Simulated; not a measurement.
# CaC₂: the ⁴³Ca central transition at 9.4 and 18.8 T

CaC₂ in the orthorhombic space group Pnnm. The field gradients at the nuclei come from a PBEsol calculation by the program. ⁴³Ca has spin 7/2. Drawn is its central transition under fast spinning, to second order in the quadrupolar coupling, with 0.25 ppm of broadening; dotted lines mark the isotropic shift.

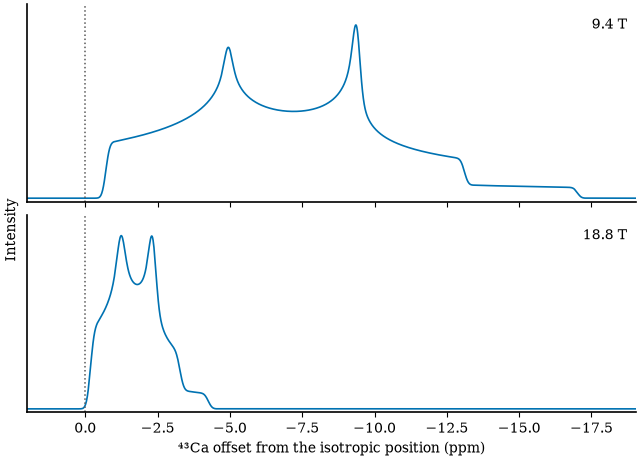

```
site              neighbours  atoms in the computed cell  C_Q (MHz)     η
  Ca  12 C at 2.61 to 3.36 Å                           2       1.37  0.45
```

The steps and horns of the line aren't separate sites; they belong to crystallites turned differently against the field. The second-order effect pulls the line to the right of its isotropic position, the centre of gravity of Ca by 7.0 ppm at 9.4 T and by 1.8 ppm at 18.8 T. In ppm it falls with the square of the field, so the line also narrows by the same factor, 4.0. The run says nothing on whether this crystal structure is the stable one.

Measured cost: 0.87 s on 4 threads of AMD EPYC 9R14 (Zen 4), shared host (SCF and fields at the nuclei, PBEsol, CaC2, 6 atoms, k-mesh 6×4×6, cutoff 420 eV).
